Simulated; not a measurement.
# ε₂ of K₂S by LDA, r²SCAN and PBE

K₂S, cubic, space group Fm3̄m (No. 225); a = 7.391 Å. The same cell was run with LDA, r²SCAN and PBE on 6 × 6 × 6 k-points, from independent transitions between the bands. The plot shows ε₂.

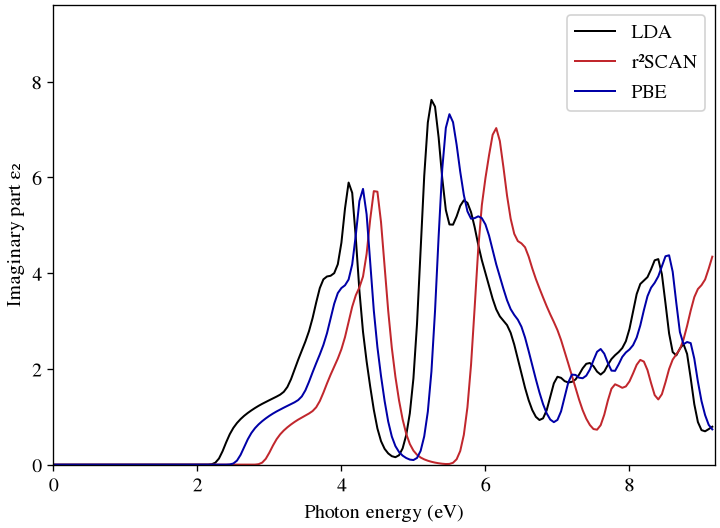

| functional | smallest vertical gap (eV) | ε∞ |
| --- | --- | --- |
| LDA | 2.33 | 3.73 |
| r²SCAN | 2.97 | 3.23 |
| PBE | 2.60 | 3.50 |

r²SCAN opens the widest vertical gap, 2.97 eV, 0.64 eV more than LDA, and has the lowest ε∞. Small bumps can be left over from the k-mesh. The attraction between electron and hole is left out; it would move strength to lower energies. Local fields are left out. With LDA the smallest gap of all, 2.13 eV on the mesh, is indirect; the weak absorption that sets in there needs phonons and is missing here. All of these functionals as a rule give too small a gap.

Unless a measurement is named, the values are calculated.

Wall times of the underlying runs (SCF and optical response, K2S, 3 atoms, k-mesh 5×5×5, dense mesh 6×6×6), all on 4 threads of Intel Xeon Platinum 8259CL at 2.50GHz (Skylake/Cascade Lake), shared host:

| level | cutoff | wall time |
| --- | --- | --- |
| PBE | 420 eV | 11 s |
| LDA | 420 eV | 6.2 s |
| r2SCAN | 500 eV | 12 s |
